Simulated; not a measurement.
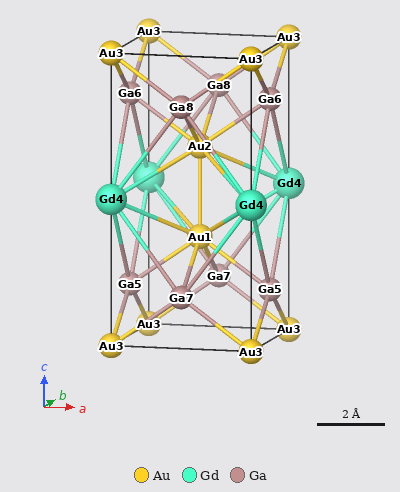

Fig. 1: The starting structure (ball-and-stick view of the cell of the calculation, seen slightly off an axis; atoms are numbered from 1 in the order of the input). An atom can appear more than once, as a periodic image.

# GdGa4Au3: geometry relaxation (part 1 of 3)

System: GdGa4Au3 (8 atoms in the cell).
Method: DFT PBE, scalar-relativistic, plane waves, PAW, spin-polarised.

The structure derives from a Materials Project entry. It belongs to a series of runs on one base structure; here: Eu -> Gd on all its sites, cell and atoms relaxed. Figures and captions count atoms from 1; the log counts them from 0 in places.

Log:
```
Gd: projections on atomic orbitals take those of the free atom [Kr 4d10] 4f7 5s2 5p6 5d1 6s2, of charge +0.00 (hamiltonian.pseudopotentials.projection_atoms); the dataset's partial waves leave at most 2.5e-4 of an orbital's norm unspanned inside its sphere
Engine: dft, aarch64-unknown-linux-gnu
Pseudopotentials: kind: paw
Pseudopotential: Au, paw, valence charge 19, recommended cutoff 420 eV (normal), Au.paw
Pseudopotential: Gd, paw, valence charge 18, recommended cutoff 420 eV (normal), Gd.paw
Pseudopotential: Ga, paw, valence charge 13, recommended cutoff 420 eV (normal), Ga.paw
Functional definition: PBE
  parameter kappa = 0.804
  parameter beta = 0.06672455060314922
  exchange = pbe_x(kappa = kappa, mu = beta*pi^2/3)
  correlation = pbe_c(beta = beta)
Crystal: 8 atoms, lattice volume = 167.637 Å³
Basis set: ecut = 420 eV, 3261 PW (Γ), exchange–correlation on 60×60×120 points (8 copies of the dense FFT grid, shifted against one another)
Bands: 81, of which v1, the nominal top of the filled ones, is band 64 counted from 1 (63 counted from 0)
Symmetry: 16 space group operations
Space group: P4/mmm (ITA 123), of the structure as read, at distance tolerance 5.5e-5 Å
Magnetic group: BNS 123.339 (UNI 999), of the structure as read, at distance tolerance 5.5e-5 Å
k-points: 45 of 256
Non-local potential: Au, projectors of the file, l = 0: 3, l = 1: 2, l = 2: 2, l = 3: 1
Non-local potential: Gd, projectors of the file, l = 0: 3, l = 1: 2, l = 2: 2, l = 3: 3
Non-local potential: Ga, projectors of the file, l = 0: 2, l = 1: 2, l = 2: 3, l = 3: 1
PAW form: soft (Blöchl's): semilocal exchange-correlation on the pseudo side does not see the compensation charge
PAW one-centre angular grid: Au, 590 points (default); XC on 64 Gauss nodes
PAW one-centre angular grid: Gd, 590 points (default); XC on 64 Gauss nodes
PAW one-centre angular grid: Ga, 590 points (default); XC on 64 Gauss nodes
Initial density: superposition of atomic densities (chi_scale 0.1, normalization cell, long waves kept (reshape's long-wave potential 0.28 eV rms))
Starting moments: Σ|m| = 7.59 μB on 1 of 8 sites
Initial wavefunctions: pseudopotential atomic-orbital guess
Functional: x = pbe(κ = 0.804, μ = 0.2195149727645171), c = pbe(β = 0.06672455060314922)
SCF iter   1: F=—  HF=-63982.493501 eV  |F-HF|=—  |Δ(HF+E_count)|=         —  Δρ=4.10e-1 (↑1.83e-1 ↓4.10e-1)  dr2=1.20e3  dr2_m=2.77e1  M=2.812 μB ∫|m|=3.206 μB  β_m=0.02  ethr=3.10e-3  ⟨swp⟩=5.8  Hψ=23956  notcnv=0  defer=33
Mixer restart at iter 1: flushing history
preconditioner: auto → Kerker (q_TF=auto, 2.605 Å⁻¹)  [metal: Δε(μ)=0.005 eV  Ē_g=12.965 eV  σ=0.050 eV  W_gap=0.06  n_scr=54 (ndim 8)  ℏωp=28.8 eV  f_vac=0.007  D(μ)=11.84/eV (n_scr^D=142)]
spin=Collinear: Kerker preconditioning applied to the charge; magnetization (m = ρ↑ − ρ↓) channel mixes plain (no charge-response kernel on spin).
SCF iter   2: F=—  HF=-63963.762710 eV  |F-HF|=—  |Δ(HF+E_count)|=    1.87e1  Δρ=3.90e-1 (↑1.64e-1 ↓3.90e-1)  dr2=9.63e2  dr2_m=2.73e1  M=1.845 μB ∫|m|=2.595 μB  β_m=0.02  ethr=3.10e-3  ⟨swp⟩=2.1  Hψ=13783  notcnv=0  defer=786
Mixer restart at iter 2: flushing history
SCF iter   3: F=—  HF=-63948.283288 eV  |F-HF|=—  |Δ(HF+E_count)|=    1.55e1  Δρ=3.71e-1 (↑1.48e-1 ↓3.71e-1)  dr2=8.03e2  dr2_m=2.63e1  M=1.369 μB ∫|m|=1.904 μB  β_m=0.03  ethr=3.10e-3  ⟨swp⟩=2.1  Hψ=12793  notcnv=0  defer=812
Mixer restart at iter 3: flushing history
SCF iter   4: F=—  HF=-63935.315620 eV  |F-HF|=—  |Δ(HF+E_count)|=    1.30e1  Δρ=3.49e-1 (↑1.35e-1 ↓3.49e-1)  dr2=6.85e2  dr2_m=2.42e1  M=1.136 μB ∫|m|=1.474 μB  β_m=0.03  ethr=3.10e-3  ⟨swp⟩=2.1  Hψ=10982  notcnv=0  defer=825
Mixer restart at iter 4: flushing history
SCF iter   5: F=—  HF=-63926.127231 eV  |F-HF|=—  |Δ(HF+E_count)|=    9.19e0  Δρ=1.14e-1 (↑1.14e-1 ↓1.01e-1)  dr2=1.78e2  dr2_m=2.40e0  M=5.417 μB ∫|m|=5.639 μB  β_m=0.09  ethr=3.10e-3  ⟨swp⟩=2.5  Hψ=10510  notcnv=0  defer=840
Mixer restart at iter 5: flushing history
SCF iter   6: F=—  HF=-63922.973768 eV  |F-HF|=—  |Δ(HF+E_count)|=    3.15e0  Δρ=1.51e-1 (↑9.25e-2 ↓1.51e-1)  dr2=4.15e1  dr2_m=1.84e1  M=8.040 μB ∫|m|=8.365 μB  β_m=0.18  ethr=3.10e-3  ⟨swp⟩=2.9  Hψ=10238  notcnv=0  defer=710
Mixer restart at iter 6: flushing history
SCF iter   7: F=—  HF=-63920.684854 eV  |F-HF|=—  |Δ(HF+E_count)|=    2.29e0  Δρ=1.24e-1 (↑7.91e-2 ↓1.24e-1)  dr2=3.55e1  dr2_m=1.23e1  M=7.891 μB ∫|m|=8.166 μB  β_m=0.33  ethr=3.10e-3  ⟨swp⟩=2.4  Hψ=9874  notcnv=0  defer=744
Mixer restart at iter 7: flushing history
SCF iter   8: F=—  HF=-63917.820467 eV  |F-HF|=—  |Δ(HF+E_count)|=    2.86e0  Δρ=5.88e-2 (↑5.88e-2 ↓5.19e-2)  dr2=4.20e1  dr2_m=1.73e0  M=6.591 μB ∫|m|=6.762 μB  β_m=0.08  ethr=3.10e-3  ⟨swp⟩=2.5  Hψ=12241  notcnv=0  defer=745
Mixer restart at iter 8: flushing history
SCF iter   9: F=—  HF=-63916.980607 eV  |F-HF|=—  |Δ(HF+E_count)|=   8.40e-1  Δρ=7.36e-2 (↑5.25e-2 ↓7.36e-2)  dr2=2.17e1  dr2_m=4.29e0  M=7.297 μB ∫|m|=7.514 μB  β_m=1.00  ethr=3.10e-3  ⟨swp⟩=1.5  Hψ=8619  notcnv=0  defer=655
SCF iter  10: F=—  HF=-63929.040717 eV  |F-HF|=—  |Δ(HF+E_count)|=    1.21e1  Δρ=4.43e-1 (↑3.87e-2 ↓4.43e-1)  dr2=5.25e2  dr2_m=6.91e1  M=0.161 μB ∫|m|=0.555 μB  β_m=0.30  ethr=3.10e-3  ⟨swp⟩=3.5  Hψ=14857  notcnv=0  defer=662
SCF iter  11: F=—  HF=-63913.949603 eV  |F-HF|=—  |Δ(HF+E_count)|=    1.51e1  Δρ=8.83e-2 (↑8.83e-2 ↓7.92e-2)  dr2=3.09e0  dr2_m=1.07e1  M=6.405 μB ∫|m|=6.507 μB  β_m=1.00  ethr=3.10e-3  ⟨swp⟩=3.3  Hψ=14190  notcnv=0  defer=943
SCF iter  12: F=—  HF=-63912.485238 eV  |F-HF|=—  |Δ(HF+E_count)|=    1.46e0  Δρ=4.18e-2 (↑1.65e-2 ↓4.18e-2)  dr2=1.36e0  dr2_m=1.25e0  M=7.026 μB ∫|m|=7.116 μB  β_m=1.00  ethr=2.43e-3  ⟨swp⟩=2.9  Hψ=14350  notcnv=0  defer=670
SCF iter  13: F=—  HF=-63913.343830 eV  |F-HF|=—  |Δ(HF+E_count)|=   8.59e-1  Δρ=1.79e-2 (↑9.94e-3 ↓1.79e-2)  dr2=1.63e0  dr2_m=2.61e-2  M=7.089 μB ∫|m|=7.206 μB  β_m=0.30  ethr=1.07e-3  ⟨swp⟩=2.1  Hψ=11053  notcnv=0  defer=774
Mixer restart at iter 13: flushing history
spin-set hold released at iteration 13 (site moments contracting): the magnetisation degrees of freedom join the quasi-Newton model from the next iteration; the mixer history was flushed
SCF iter  14: F=—  HF=-63914.665736 eV  |F-HF|=—  |Δ(HF+E_count)|=    1.32e0  Δρ=4.93e-3 (↑4.93e-3 ↓4.00e-3)  dr2=7.62e-2  dr2_m=2.19e-2  M=6.919 μB ∫|m|=6.992 μB  β_m=0.52  ethr=1.07e-3  ⟨swp⟩=2.5  Hψ=10423  notcnv=0  defer=774
SCF iter  15: F=—  HF=-63916.558380 eV  |F-HF|=—  |Δ(HF+E_count)|=    1.89e0  Δρ=2.13e-2 (↑1.12e-2 ↓2.13e-2)  dr2=2.03e0  dr2_m=4.55e-2  M=7.100 μB ∫|m|=7.202 μB  β_m=0.43  ethr=6.00e-5  ⟨swp⟩=4.4  Hψ=16286  notcnv=0  defer=710
SCF iter  16: F=—  HF=-63916.011575 eV  |F-HF|=—  |Δ(HF+E_count)|=   5.47e-1  Δρ=1.38e-2 (↑2.16e-3 ↓1.38e-2)  dr2=5.59e-1  dr2_m=5.51e-2  M=7.095 μB ∫|m|=7.193 μB  β_m=0.38  ethr=6.00e-5  ⟨swp⟩=4.2  Hψ=15624  notcnv=0  defer=694
SCF iter  17: F=—  HF=-63915.959302 eV  |F-HF|=—  |Δ(HF+E_count)|=   5.23e-2  Δρ=9.97e-3 (↑1.28e-3 ↓9.97e-3)  dr2=2.84e-1  dr2_m=3.12e-2  M=7.072 μB ∫|m|=7.171 μB  β_m=0.42  ethr=6.00e-5  ⟨swp⟩=2.2  Hψ=11564  notcnv=0  defer=694
SCF iter  18: F=—  HF=-63915.926270 eV  |F-HF|=—  |Δ(HF+E_count)|=   3.30e-2  Δρ=1.14e-2 (↑1.00e-3 ↓1.14e-2)  dr2=2.54e-1  dr2_m=5.49e-2  M=6.869 μB ∫|m|=6.948 μB  β_m=0.45  ethr=6.00e-5  ⟨swp⟩=2.7  Hψ=12475  notcnv=0  defer=694
SCF iter  19: F=—  HF=-63915.919235 eV  |F-HF|=—  |Δ(HF+E_count)|=   7.03e-3  Δρ=3.58e-3 (↑6.19e-4 ↓3.58e-3)  dr2=2.92e-2  dr2_m=5.69e-3  M=6.951 μB ∫|m|=7.036 μB  β_m=0.72  ethr=6.00e-5  ⟨swp⟩=2.0  Hψ=8439  notcnv=0  defer=691
SCF iter  20: F=—  HF=-63915.930608 eV  |F-HF|=—  |Δ(HF+E_count)|=   1.14e-2  Δρ=1.14e-2 (↑5.83e-4 ↓1.14e-2)  dr2=2.90e-1  dr2_m=5.08e-2  M=6.850 μB ∫|m|=6.928 μB  β_m=0.44  ethr=2.30e-5  ⟨swp⟩=2.0  Hψ=10329  notcnv=0  defer=691  recentre
SCF iter  21: F=—  HF=-63915.922435 eV  |F-HF|=—  |Δ(HF+E_count)|=   8.17e-3  Δρ=4.90e-3 (↑3.54e-4 ↓4.90e-3)  dr2=6.38e-2  dr2_m=8.46e-3  M=6.920 μB ∫|m|=7.001 μB  β_m=0.27  ethr=2.30e-5  ⟨swp⟩=2.0  Hψ=7466  notcnv=0  defer=686
SCF iter  22: F=—  HF=-63915.919390 eV  |F-HF|=—  |Δ(HF+E_count)|=   3.05e-3  Δρ=5.43e-4 (↑3.32e-4 ↓5.43e-4)  dr2=1.02e-3  dr2_m=2.58e-4  M=6.972 μB ∫|m|=7.060 μB  β_m=0.46  ethr=2.30e-5  ⟨swp⟩=2.0  Hψ=8194  notcnv=0  defer=690
SCF iter  23: F=—  HF=-63915.919607 eV  |F-HF|=—  |Δ(HF+E_count)|=   2.17e-4  Δρ=6.59e-4 (↑2.04e-4 ↓6.59e-4)  dr2=2.83e-3  dr2_m=8.85e-5  M=6.962 μB ∫|m|=7.048 μB  β_m=0.46  ethr=8.02e-7  ⟨swp⟩=2.0  Hψ=10606  notcnv=0  defer=690
SCF iter  24: F=—  HF=-63915.919656 eV  |F-HF|=—  |Δ(HF+E_count)|=   4.90e-5  Δρ=8.20e-4 (↑6.90e-5 ↓8.20e-4)  dr2=1.51e-3  dr2_m=2.92e-4  M=6.963 μB ∫|m|=7.050 μB  β_m=0.73  ethr=8.02e-7  ⟨swp⟩=2.0  Hψ=11504  notcnv=0  defer=690
SCF iter  25: F=—  HF=-63915.919579 eV  |F-HF|=—  |Δ(HF+E_count)|=   7.73e-5  Δρ=6.92e-5 (↑1.97e-5 ↓6.92e-5)  dr2=1.69e-5  dr2_m=2.11e-6  M=6.970 μB ∫|m|=7.058 μB  β_m=0.84  ethr=8.02e-7  ⟨swp⟩=1.5  Hψ=6912  notcnv=0  defer=690
SCF iter  26: F=—  HF=-63915.919549 eV  |F-HF|=—  |Δ(HF+E_count)|=   2.99e-5  Δρ=7.45e-5 (↑9.47e-6 ↓7.45e-5)  dr2=1.57e-5  dr2_m=1.93e-6  M=6.972 μB ∫|m|=7.060 μB  β_m=0.70  ethr=1.33e-8  ⟨swp⟩=2.0  Hψ=11336  notcnv=0  defer=700
SCF iter  27: F=—  HF=-63915.919548 eV  |F-HF|=—  |Δ(HF+E_count)|=   5.62e-7  Δρ=3.40e-5 (↑5.39e-6 ↓3.40e-5)  dr2=3.05e-6  dr2_m=4.64e-7  M=6.971 μB ∫|m|=7.059 μB  β_m=0.85  ethr=1.23e-8  ⟨swp⟩=1.0  Hψ=6562  notcnv=0  defer=700
SCF iter  28: F=—  HF=-63915.919548 eV  |F-HF|=—  |Δ(HF+E_count)|=   1.31e-7  Δρ=2.44e-5 (↑2.35e-6 ↓2.44e-5)  dr2=1.52e-6  dr2_m=2.17e-7  M=6.971 μB ∫|m|=7.059 μB  β_m=0.69  ethr=2.40e-9  ⟨swp⟩=1.4  Hψ=6614  notcnv=0  defer=700
SCF iter  29: F=—  HF=-63915.919548 eV  |F-HF|=—  |Δ(HF+E_count)|=   4.81e-8  Δρ=9.84e-6 (↑1.20e-6 ↓9.84e-6)  dr2=2.56e-7  dr2_m=3.30e-8  M=6.971 μB ∫|m|=7.059 μB  β_m=0.55  ethr=1.20e-9  ⟨swp⟩=1.1  Hψ=6566  notcnv=0  defer=700
SCF iter  30: F=-63915.919548 eV  HF=-63915.919548 eV  |F-HF|=3.58e-9  |Δ(HF+E_count)|=   1.46e-8  Δρ=1.20e-6 (↑5.46e-7 ↓1.20e-6)  dr2=6.84e-9  dr2_m=2.38e-10  M=6.971 μB ∫|m|=7.059 μB  ethr=7.87e-11  ⟨swp⟩=9.8  Hψ=31029  notcnv=0
SCF 1 converged in 30 iterations: F = -63915.919548 eV  dr2 = 6.84e-9
  greatest PAW one-centre occupation: 1.000 electrons in one spin orbital (limit 2), on the Au atom at site 1 (counted from 0), in its partial waves of l = 0
relax step   1: F+E_penalty+E_count = -63915.91954833 eV  Δ(F+E_penalty+E_count) = +0.000e0 eV  max|allowed force component| = 1.160e-1 eV/Å  Δτ_max = 0.0000 Å  P = -1.965 GPa  Ω = 167.637 Å³  (30 SCF iters, dr2 threshold 1.00e-7 eV, accepted)
Crystal: 8 atoms, lattice volume = 161.061 Å³
Basis set: ecut = 420 eV, 3125 PW (Γ), exchange–correlation on 60×60×120 points (8 copies of the dense FFT grid, shifted against one another)
Initial density: handed on by an earlier stage of this run
Starting moments: Σ|m| = 7.59 μB on 1 of 8 sites; this step starts from the density that it was given
Initial wavefunctions: those handed on with the density
iter 1 solved again at ethr=3.60e-4 eV; its pass at ethr=3.10e-3 eV (dr2=4.58e-1 eV) is discarded
```

Timing: the PBE cell relaxation behind this (8 atoms in its input) took 92 s of wall time on 8 threads of Arm Neoverse V1, with a peak memory of 1.4 GiB. Launch command: `dft run input.yaml --threads 8 --pin off --max-ram 14336MiB --backend cpu --events-out ev --progress --plain --runs-dir out`. The host was shared, so the time is rough. The program was a development build.
